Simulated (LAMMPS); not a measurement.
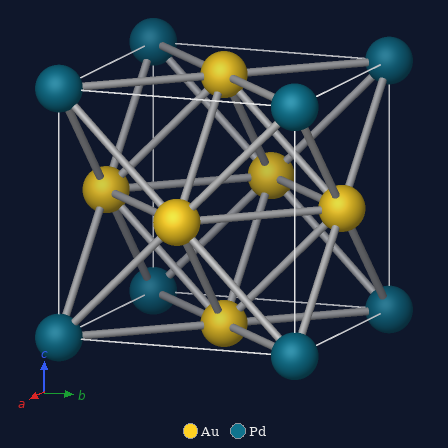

System: PdAu₃, space group Pm-3m (No. 221). The picture shows the conventional cell.

Input file:
```
units metal
atom_style atomic
boundary p p p
atom_modify map array
read_data data.PdAu3
pair_style eam/alloy
pair_coeff * * AuPd.eam.alloy Au Pd
neighbor 2.0 bin
neigh_modify every 1 delay 0 check yes one 10000 page 200000
thermo_style custom step temp pe ke etotal press pxx pyy pzz pyz pxz pxy lx ly lz xy xz yz fmax
thermo_modify norm no format float %.10g
thermo 1
dump d all custom 1 dump.txt id type xsu ysu zsu fx fy fz
dump_modify d sort id format float %.9g
run 0
undump d
thermo 0
thermo_style custom step pe press vol pxx pyy pzz pyz pxz pxy fmax
thermo_modify norm no format float %.10g
change_box all x scale 0.979586108716 y scale 0.979586108716 z scale 0.979586108716 xy final $(xy*0.979586108716) xz final $(xz*0.979586108716) yz final $(yz*0.979586108716) remap units box
run 0
print "eos $(vol/atoms:%.8f) $(pe/atoms:%.9f) $(press:%.4f)"
change_box all x scale 1.007042485551 y scale 1.007042485551 z scale 1.007042485551 xy final $(xy*1.007042485551) xz final $(xz*1.007042485551) yz final $(yz*1.007042485551) remap units box
run 0
print "eos $(vol/atoms:%.8f) $(pe/atoms:%.9f) $(press:%.4f)"
change_box all x scale 1.006896769663 y scale 1.006896769663 z scale 1.006896769663 xy final $(xy*1.006896769663) xz final $(xz*1.006896769663) yz final $(yz*1.006896769663) remap units box
run 0
print "eos $(vol/atoms:%.8f) $(pe/atoms:%.9f) $(press:%.4f)"
change_box all x scale 1.006756961724 y scale 1.006756961724 z scale 1.006756961724 xy final $(xy*1.006756961724) xz final $(xz*1.006756961724) yz final $(yz*1.006756961724) remap units box
run 0
print "eos $(vol/atoms:%.8f) $(pe/atoms:%.9f) $(press:%.4f)"
change_box all x scale 1.006622709560 y scale 1.006622709560 z scale 1.006622709560 xy final $(xy*1.006622709560) xz final $(xz*1.006622709560) yz final $(yz*1.006622709560) remap units box
run 0
print "eos $(vol/atoms:%.8f) $(pe/atoms:%.9f) $(press:%.4f)"
change_box all x scale 1.006493688448 y scale 1.006493688448 z scale 1.006493688448 xy final $(xy*1.006493688448) xz final $(xz*1.006493688448) yz final $(yz*1.006493688448) remap units box
run 0
print "eos $(vol/atoms:%.8f) $(pe/atoms:%.9f) $(press:%.4f)"
change_box all x scale 1.006369598483 y scale 1.006369598483 z scale 1.006369598483 xy final $(xy*1.006369598483) xz final $(xz*1.006369598483) yz final $(yz*1.006369598483) remap units box
run 0
print "eos $(vol/atoms:%.8f) $(pe/atoms:%.9f) $(press:%.4f)"
```

Command:
```bash
python create_eam.py -n Au Pd
lmp -in in.lammps -log none -nocite
```

Calculation (LAMMPS 22 Jul 2025 update 4): interatomic potential or force field; energies at scaled volumes of the given cell, shape and fractions fixed unless a setting frees them, counted from the fit's minimum, third-order Birch-Murnaghan fit. All runs: no spin-orbit coupling.

| setting | value |
| --- | --- |
| method | EAM |
| potentials | Zhou04_create_eam |

Describe the result: the energy and pressure against volume. The volume takes the values 15.86, 16.19, 16.53, 16.87, 17.21, 17.54, 17.88 Å³/atom.

A third-order Birch–Murnaghan fit gives V0 = 16.39 Å³/atom, B0 = 174 GPa and B′ = 5.3. The energy is 10.09 meV/atom at volume 15.86 Å³/atom and 61.25 meV/atom at 17.88 Å³/atom; the lowest computed point is at volume 16.53 Å³/atom (0.64 meV/atom), and no other minimum shows. The pressure falls from 6.21 GPa at volume 15.86 Å³/atom to −11.99 GPa at 17.88 Å³/atom, and changes sign near 16.40 Å³/atom.

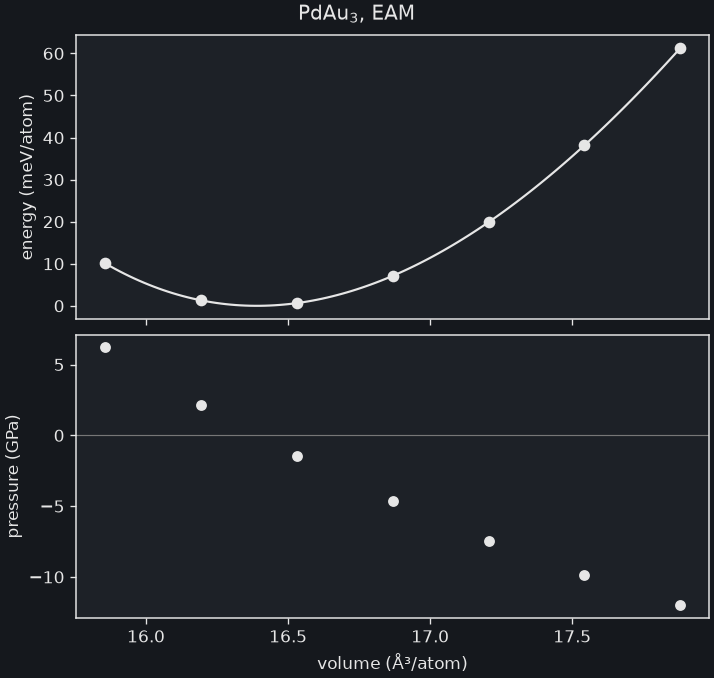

Caveats: cross terms by mixing rule.

Cost: the LAMMPS run behind this needed 0.13 s of wall time on one thread of Arm Neoverse N1. The host was shared with other jobs.
